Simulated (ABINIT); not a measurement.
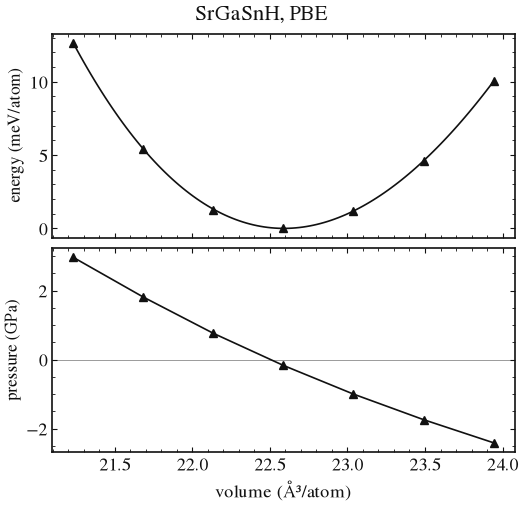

The plot gives the computed energy and pressure against volume for SrGaSnH, space group P3m1 (No. 156).

Cell as given: a = 4.483 Å, b = 4.483 Å, c = 5.191 Å, α = 90.00°, β = 90.00°, γ = 120.00°; 4 atoms.

Computed with ABINIT 10.8.3: plane-wave DFT, no spin polarisation; energies at scaled volumes of the given cell, shape and fractions fixed, counted from the fit's minimum, third-order Birch-Murnaghan fit. Level: PBE.

```
         setting                      value
          k mesh                      7×7×5
     occupations                Fermi–Dirac
  smearing width                    0.05 eV
      potentials           JTH PAW PBE v2.0
     wave cutoff                   680.3 eV
program settings  ecut fine grid 1278.94 eV
```

The numbers behind the figure:

```
volume (Å³/atom)  energy (meV/atom)  pressure (GPa)
           21.23              12.64            2.96
           21.68               5.44            1.81
           22.14               1.29            0.76
           22.59               0.00           -0.17
           23.04               1.19           -1.00
           23.49               4.61           -1.74
           23.94              10.03           -2.41
```

Limits of the calculation: pressures at fixed basis lie under the slope of the energies; shape and atomic fractions are frozen while scaling, which makes layered, chain and framework solids too stiff.

Time and hardware: the PBE equation of state behind this (4 atoms in its input) took 12 min (wall time) on one thread of Arm Neoverse V1. Launch command: `abinit run.abi > log 2>&1`. The host was shared with other jobs, which can slow a run.
